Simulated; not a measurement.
# Moving the knobs of a GW run on YCrB4 (Pbam)

A base run on YCrB4 (Pbam), then changed inputs.

Main program and level: unnamed code; G0W0 on LDA, plane waves, PAW.

### Step 1. The structure

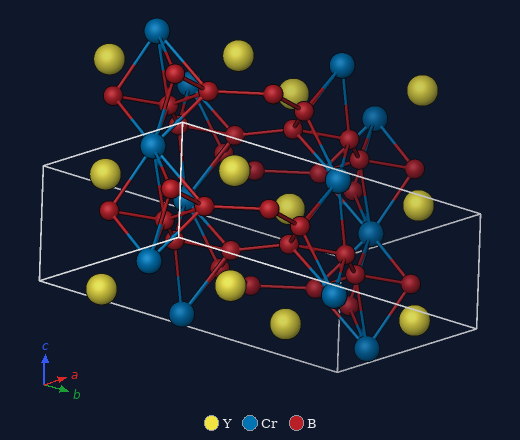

The starting structure, seen from a free direction (yttrium yellow, chromium blue, boron red). 1×1×2 cells are drawn. Some periodic images of atoms are drawn too.

As a file:

```
Y Cr B
1.0
     5.97200    0.00000    0.00000
     0.00000   11.46000    0.00000
     0.00000    0.00000    3.46100
Y Cr B
4 4 16
Cartesian
  0.7412 1.7232 0.0000
  5.2308 9.7368 0.0000
  3.7272 4.0068 0.0000
  2.2448 7.4532 0.0000
  0.7174 4.8336 0.0000
  5.2546 6.6264 0.0000
  3.7034 0.8964 0.0000
  2.2686 10.5636 0.0000
  1.6655 3.6290 1.7305
  4.3065 7.8310 1.7305
  4.6515 2.1010 1.7305
  1.3205 9.3590 1.7305
  2.8403 2.1914 1.7305
  3.1317 9.2686 1.7305
  5.8263 3.5386 1.7305
  0.1457 7.9214 1.7305
  2.3153 0.5334 1.7305
  3.6567 10.9266 1.7305
  5.3013 5.1966 1.7305
  0.6707 6.2634 1.7305
  2.1568 5.3571 1.7305
  3.8152 6.1029 1.7305
  5.1428 0.3729 1.7305
  0.8292 11.0871 1.7305
```

Geometry: measured cell, ions relaxed with LDA. The runs that relaxed it are not among those shown. The default PAW set here is soft_2. Its files were made with PBE.

### Step 2. The base run: 2×2×4 mesh, 459 empty bands, screening to 90 eV

G0W0 replaces the xc potential by the self-energy, built once from these orbitals. Only a window of levels is corrected, while the sums run over the empty bands that the input names.

input.yaml

```yaml
crystal:
  lattice:
    - [5.972, 0.0, 0.0]
    - [0.0, 11.46, 0.0]
    - [0.0, 0.0, 3.461]
  atoms:
    - { symbol: "Y", position: [0.1241200588, 0.1503666468, 0.0] }
    - { symbol: "Y", position: [0.8758799412, 0.8496333532, 0.0] }
    - { symbol: "Y", position: [0.6241200588, 0.3496333532, 0.0] }
    - { symbol: "Y", position: [0.3758799412, 0.6503666468, 0.0] }
    - { symbol: Cr, position: [0.1201299695, 0.421778839, 0.0] }
    - { symbol: Cr, position: [0.8798700305, 0.578221161, 0.0] }
    - { symbol: Cr, position: [0.6201299695, 0.078221161, 0.0] }
    - { symbol: Cr, position: [0.3798700305, 0.921778839, 0.0] }
    - { symbol: B, position: [0.2788786994, 0.3166664433, 0.5] }
    - { symbol: B, position: [0.7211213006, 0.6833335567, 0.5] }
    - { symbol: B, position: [0.7788786994, 0.1833335567, 0.5] }
    - { symbol: B, position: [0.2211213006, 0.8166664433, 0.5] }
    - { symbol: B, position: [0.4755978637, 0.1912257198, 0.5] }
    - { symbol: B, position: [0.5244021363, 0.8087742802, 0.5] }
    - { symbol: B, position: [0.9755978637, 0.3087742802, 0.5] }
    - { symbol: B, position: [0.0244021363, 0.6912257198, 0.5] }
    - { symbol: B, position: [0.3876900752, 0.0465439877, 0.5] }
    - { symbol: B, position: [0.6123099248, 0.9534560123, 0.5] }
    - { symbol: B, position: [0.8876900752, 0.4534560123, 0.5] }
    - { symbol: B, position: [0.1123099248, 0.5465439877, 0.5] }
    - { symbol: B, position: [0.3611603252, 0.4674623972, 0.5] }
    - { symbol: B, position: [0.6388396748, 0.5325376028, 0.5] }
    - { symbol: B, position: [0.8611603252, 0.0325376028, 0.5] }
    - { symbol: B, position: [0.1388396748, 0.9674623972, 0.5] }
kpoints:
  mp_grid: { grid: [2, 2, 4] }
hamiltonian:
  xc: lda
scf:
  occupations: { method: fixed }
gw:
  n_empty_bands: 459
  ecut_chi: 90
  qp_bands: [v4, c4]
  qp_kpoints: band_edges
  screening: { model: contour_deformation }
```

On the command line:

```sh
$ dft run input.yaml --threads 2 --pin off --max-ram 92160MiB --backend cuda --events-out ev --progress --plain --runs-dir out --devices 1 --max-vram 13GiB
```

Numbers of over 12 decimals in the logs are rounded to 6 here.

The program printed:

```text
GPUs: using 1 of 1 available (devices: 1).
Engine: dft, x86_64-unknown-linux-gnu
Pseudopotentials: kind: paw
Pseudopotential: Y, paw, valence charge 11, recommended cutoff 420 eV (normal), Y.paw
Pseudopotential: Cr, paw, valence charge 14, recommended cutoff 420 eV (normal), Cr.paw
Pseudopotential: B, paw, valence charge 3, recommended cutoff 420 eV (normal), B.paw
Functional definition: SPW92
  exchange = slater_x
  correlation = pw_c
device memory: the entry about to start is reckoned to put 3.2 GiB on a device that reports 40.6 GiB free (of which the cap on the GPU budget leaves the run 13.0 GiB)
GPU FFT provider: cuFFT
GPU libraries: cuBLAS 13.8.2, cuFFT 12.4.0, cuSOLVER 12.3.4
Crystal: 24 atoms, lattice volume = 236.868 Å³
Basis set: ecut = 420 eV, 4603 PW (Γ)
Bands: 98, of which v1, the nominal top of the filled ones, is band 74 counted from 1 (73 counted from 0)
Symmetry: 8 space group operations
Space group: Pbam (ITA 55), of the structure as read, at distance tolerance 6.2e-5 Å
k-points: 12 of 16
Non-local potential: Y, projectors of the file, l = 0: 3, l = 1: 2, l = 2: 2, l = 3: 1
Non-local potential: Cr, projectors of the file, l = 0: 3, l = 1: 2, l = 2: 3, l = 3: 1
Non-local potential: B, projectors of the file, l = 0: 2, l = 1: 2, l = 2: 1
PAW form: soft (Blöchl's): semilocal exchange-correlation on the pseudo side does not see the compensation charge
PAW frozen core: Y, regenerated for the run's functional, and the local potential with it (the file was generated under x = pbe(κ = 0.804, μ = 0.219515), c = pbe(β = 0.066725))
PAW frozen core: Cr, regenerated for the run's functional, and the local potential with it (the file was generated under x = pbe(κ = 0.804, μ = 0.219515), c = pbe(β = 0.066725))
PAW frozen core: B, regenerated for the run's functional, and the local potential with it (the file was generated under x = pbe(κ = 0.804, μ = 0.219515), c = pbe(β = 0.066725))
PAW one-centre angular grid: Y, 590 points (default); XC on 64 Gauss nodes
PAW one-centre angular grid: Cr, 590 points (default); XC on 64 Gauss nodes
PAW one-centre angular grid: B, 110 points (default); XC on 64 Gauss nodes
Initial density: superposition of atomic densities (neutral atoms: chi_scale 0, normalization atom), corrected by the library's trained network
Initial wavefunctions: pseudopotential atomic-orbital guess
GPU buffer pool allocated for 76800 grid points (all kernels)
GPU transforms: local potential and band sums: pruned to the plane-wave sphere, on 40×80×24
Functional: x = slater, c = lda
SCF iter   1: F=—  HF=-30687.655765 eV  |F-HF|=—  |Δ(HF+E_count)|=         —  Δρ=9.68e-3  dr2=2.00e-1  ethr=1.77e-3  ⟨swp⟩=3.5  Hψ=3703  notcnv=0  defer=224
[...]
NSCF: frozen V_eff on 1 k-points
SCF converged after 8 iterations
Free energy (F): -30687.602030 eV
Harris-Foulkes:  -30687.602030 eV  (|F-HF|=2.83e-8)
Internal energy: -30687.602030 eV  (E = F + TS)
E sigma→0 (E₀):  -30687.602030 eV
Fermi energy:    13.374563 eV
--- Per-component energies (eV) ---
  E_band       = -820.943728
  E_kinetic    = 3397.274381
  E_local      = -9476.823887  (includes V_loc(G=0)·N_el)
  E_nonlocal   = 732.806144
  E_hartree    = 3948.101688
  E_xc         = -1769.993567
  E_vxc        = -2136.648518  (∫ρ·V_xc dr)
  E_paw        = -16620.396469  (= ΣΔE_a)
  E_vpaw       = -1233.774873  (= ΣTr[D̂ρ^β])
  E_aug_tail   = 0.001371  (compensation charges beyond the density's cutoff)
  E_ewald      = -10902.083882
  E_core_change = 3.512191  (= ΣΔE_core)
  E_smearing   = -0.000000  (= −TS)
  E_closure    = 0.000000  (closes the sum)
  Σ components = -30687.602030   (vs F -30687.602030, Δ=0.00e0)
--- Band table (eV; the first three rows and the last of 12) ---
  k-point 0: bands = [... 70 lower, 12.4055, 12.9703, 13.1771, 13.1951, 14.3467, 14.3716, 14.6564, 14.7348, ... 20 higher]
  k-point 1: bands = [... 70 lower, 12.4069, 13.0011, 13.0730, 13.1665, 13.6652, 14.1549, 14.2902, 14.5122, ... 20 higher]
  k-point 2: bands = [... 70 lower, 12.6670, 12.9140, 12.9808, 13.0099, 13.6866, 13.7089, 13.7298, 13.8277, ... 20 higher]
  k-point 11: bands = [... 70 lower, 12.0509, 12.0509, 13.0072, 13.0072, 13.7400, 13.7400, 14.6287, 14.6287, ... 20 higher]
--- G₀W₀: contour deformation, 8 samples at zero and on the imaginary axis and 1 off it, 16 q-points, 459 empty bands' worth ---
  eigenvalues of the whole cell's RPA ε∞ on this k-mesh (on a slab, of 1 + 4πα/V) = 40.6269, 41.8856, 47.0184; static W/v taken at q = 0 is 0.022416
  bands read: the sum over 533 bands ends inside a degenerate multiplet in 9 slots, whose members it reads at an even weight; the widest, k=3: bands 533 to 534 (counted from 1) at 1/2 each
  gw.qp_kpoints: band_edges: 12 of 12 stored k-points solved, in 1 pass; an edge of the gap read off the rows below is read off those points alone
    ik  band        ε_KS         Σx   Σc(E_QP)       V_xc       Z   E_QP_lin       E_QP  E_QP is
     0    71     12.4055   -19.9035     1.3919   -19.1969  0.7037    13.1142    13.0909  root
     0    72     12.9703   -19.8539     0.7061   -19.9171  0.6801    13.7174    13.7395  root
     0    73     13.1771   -18.2701     0.6368   -18.2684  0.7129    13.8027    13.8122  root
     0    74     13.1951   -21.5189     0.6151   -21.7269  0.6745    14.0089    14.0182  root
     0    75     14.3467   -15.9405    -3.5899   -20.3637  0.6997    15.1972    15.1800  root
     0    76     14.3716   -18.1789    -4.3806   -23.5714  0.6592    15.3834    15.3835  root
     0    77     14.6564   -18.2191    -3.7531   -22.9615  0.6817    15.6550    15.6457  root
     0    78     14.7348   -12.6033    -4.6833   -18.0445  0.7198    15.5033    15.4927  root
[...]
11    75     13.7400   -21.0115    -3.9552   -26.1439  0.6342    14.9112    14.9171  root
    11    76     13.7400   -21.0115    -3.9552   -26.1439  0.6342    14.9112    14.9171  root
    11    77     14.6287   -17.8450    -5.5646   -24.4767  0.6340    15.6631    15.6956  root
    11    78     14.6287   -17.8450    -5.5646   -24.4767  0.6340    15.6631    15.6956  root
```

The job ended after 64 s (1 × NVIDIA H100 80GB HBM3 (shared by 6 runs) with 2 threads of AMD EPYC 7R13 (Zen 3), shared host; peak memory 2.2 GiB; 91 s of CPU time).

Numbers from this step:

```yaml
bands_summed: 533
rpa_eps_infinity_on_this_mesh_eigenvalues: 40.63, 41.89, 47.02
plane_waves_in_the_screening_matrix: 457
q_points_in_the_mesh: 16
g0w0_gap_on_the_mesh: 0.3214 eV
k_of_the_valence_top: -0.5, -0.5, 0
k_of_the_conduction_bottom: 0, 0, 0.25
starting_gap_on_the_mesh: 0.2907 eV
z_at_the_valence_top: 0.6724
z_at_the_conduction_bottom: 0.6848
least_direct_g0w0_gap_on_the_computed_points: 0.4237 eV
```

The gap on the mesh goes from 0.29 eV to 0.32 eV, a correction of +0.03 eV. Between the two edge states, bare exchange in place of the xc potential would open the gap by 4.04 eV, and correlation takes back 4.01 eV.

### Step 3. Variant: wider window of levels

Changes to input.yaml since step 2:

```diff
@@ -37,6 +37,6 @@
 gw:
-  n_empty_bands: 459
-  ecut_chi: 90
-  qp_bands: [v4, c4]
-  qp_kpoints: band_edges
+  n_empty_bands: 537
+  ecut_chi: 100
+  qp_bands: [v6, c4]
+  qp_kpoints: [[0, 0, 0]]
   screening: { model: contour_deformation }
```

The program printed:

```text
GPUs: using 1 of 1 available (devices: 1).
[...]
GPU FFT provider: cuFFT
GPU libraries: cuBLAS 13.8.2, cuFFT 12.4.0, cuSOLVER 12.3.4
Crystal: 24 atoms, lattice volume = 236.868 Å³
Basis set: ecut = 420 eV, 4603 PW (Γ)
Bands: 98, of which v1, the nominal top of the filled ones, is band 74 counted from 1 (73 counted from 0)
Symmetry: 8 space group operations
[...]
k-points: 12 of 16
[...]
GPU buffer pool allocated for 76800 grid points (all kernels)
[...]
SCF iter   1: F=—  HF=-30687.655765 eV  |F-HF|=—  |Δ(HF+E_count)|=         —  Δρ=9.68e-3  dr2=2.00e-1  ethr=1.77e-3  ⟨swp⟩=3.5  Hψ=3703  notcnv=0  defer=224
[...]
SCF iter   8: F=-30687.602030 eV  HF=-30687.602030 eV  |F-HF|=2.83e-8  |Δ(HF+E_count)|=   5.44e-8  Δρ=3.45e-6  dr2=3.28e-8  ethr=6.76e-11  ⟨swp⟩=10.7  Hψ=4888  notcnv=0
SCF 1 converged in 8 iterations: F = -30687.602030 eV  dr2 = 3.28e-8
[...]
NSCF: frozen V_eff on 12 k-points
[...]
G₀W₀ screening: q 1/12
[... further progress lines ...]
[...]
SCF converged after 8 iterations
Free energy (F): -30687.602030 eV
[...]
Internal energy: -30687.602030 eV  (E = F + TS)
E sigma→0 (E₀):  -30687.602030 eV
Fermi energy:    13.374563 eV
[...]
--- Band table (eV; the first three rows and the last of 12) ---
  k-point 0: bands = [... 70 lower, 12.4055, 12.9703, 13.1771, 13.1951, 14.3467, 14.3716, 14.6564, 14.7348, ... 20 higher]
  k-point 1: bands = [... 70 lower, 12.4069, 13.0011, 13.0730, 13.1665, 13.6652, 14.1549, 14.2902, 14.5122, ... 20 higher]
  k-point 2: bands = [... 70 lower, 12.6670, 12.9140, 12.9808, 13.0099, 13.6866, 13.7089, 13.7298, 13.8277, ... 20 higher]
  k-point 11: bands = [... 70 lower, 12.0509, 12.0509, 13.0072, 13.0072, 13.7400, 13.7400, 14.6287, 14.6287, ... 20 higher]
[...]
0    69     12.0178   -18.8671     0.7984   -18.6499  0.7001    12.5883    12.5990  root
     0    70     12.3174   -17.6053     0.5895   -17.5655  0.7164    12.8699    12.8671  root
     0    71     12.4055   -19.9035     1.3415   -19.1969  0.6995    13.0617    13.0405  root
     0    72     12.9703   -19.8539     0.6562   -19.9171  0.6787    13.6695    13.6897  root
     0    73     13.1771   -18.2701     0.5813   -18.2684  0.7120    13.7485    13.7567  root
     0    74     13.1951   -21.5189     0.5635   -21.7269  0.6726    13.9568    13.9665  root
     0    75     14.3467   -15.9405    -3.6433   -20.3637  0.6986    15.1427    15.1266  root
     0    76     14.3716   -18.1789    -4.4410   -23.5714  0.6575    15.3241    15.3231  root
     0    77     14.6564   -18.2191    -3.8110   -22.9615  0.6802    15.5960    15.5879  root
     0    78     14.7348   -12.6033    -4.7407   -18.0445  0.7188    15.4451    15.4353  root
```

It took 45 s on 1 × NVIDIA H100 80GB HBM3 (shared by 6 runs) with 2 threads; peak memory 2 GiB; 67 s of CPU time.

Absolute levels on the run's own zero. QP, by row:

| k index | band | KS (eV) | Sigma_x (eV) | Sigma_c (eV) | Vxc (eV) | Z | QP linearised (eV) | QP (eV) | source | doubts |
| --- | --- | --- | --- | --- | --- | --- | --- | --- | --- | --- |
| 0 | 69 | 12.02 | -18.87 | 0.7984 | -18.65 | 0.7001 | 12.59 | 12.6 | root |  |
| 0 | 70 | 12.32 | -17.61 | 0.5895 | -17.57 | 0.7164 | 12.87 | 12.87 | root |  |
| 0 | 71 | 12.41 | -19.9 | 1.341 | -19.2 | 0.6995 | 13.06 | 13.04 | root |  |
| 0 | 72 | 12.97 | -19.85 | 0.6562 | -19.92 | 0.6787 | 13.67 | 13.69 | root |  |
| 0 | 73 | 13.18 | -18.27 | 0.5813 | -18.27 | 0.712 | 13.75 | 13.76 | root |  |
| 0 | 74 | 13.2 | -21.52 | 0.5635 | -21.73 | 0.6726 | 13.96 | 13.97 | root |  |
| 0 | 75 | 14.35 | -15.94 | -3.643 | -20.36 | 0.6986 | 15.14 | 15.13 | root |  |
| 0 | 76 | 14.37 | -18.18 | -4.441 | -23.57 | 0.6575 | 15.32 | 15.32 | root |  |
| 0 | 77 | 14.66 | -18.22 | -3.811 | -22.96 | 0.6802 | 15.6 | 15.59 | root |  |
| 0 | 78 | 14.73 | -12.6 | -4.741 | -18.04 | 0.7188 | 15.45 | 15.44 | root |  |

Against the base:

| setting | base | variant |
| --- | --- | --- |
| empty bands | 459 | 537 |
| screening cutoff (eV) | 90 | 100 |
| levels asked | v4 to c4 | v6 to c4 |
| points asked | band edges | [[0, 0, 0]] |

(Part 1 of 2 ends here.)

[Paths, hosts, dates, memory and timing lines, banners, echoed tables and standing remarks are left out of the program output.]

[Logs are printed without paths, hosts, clocks, repeated set-up lines and the standing remarks that a program may print on its own settings, such as how far it seeks lower states.]

[Runs of the session that timed out or met a known fault of the program may be left out.]

[Cells called generated may have been cut or substituted from an entry of the Crystallography Open Database or the Materials Project.]

[Hosts, paths, dates, database ids (printed as entryN), source tags and the programs' standing remarks are cut or masked in the printed files.]
